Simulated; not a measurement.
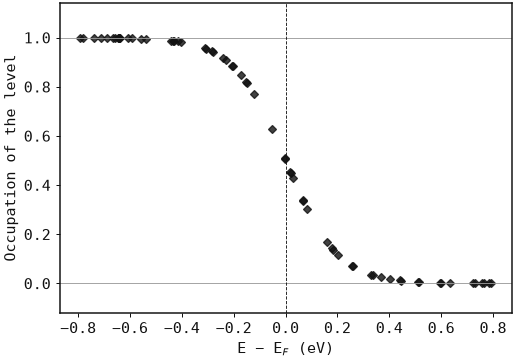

Occupations of the one-electron levels of the k mesh against their energy, from a run on PrZn, space group Pm-3m, 4 atoms in the cell, with the program.

Which smearing scheme was used (Fermi-Dirac, Gaussian, Methfessel-Paxton or cold), and about what width?

Answer. Fermi-Dirac smearing with a width of 0.1 eV. The occupations stay between 0 and 1 and have long exponential tails; the slope at the Fermi level is 1/(4 × width).

The run behind this (4 atoms in its input) took 7 min on one thread of Arm Neoverse V2, with a peak memory of 0.78 GiB. The host was shared, and the program was a development build.
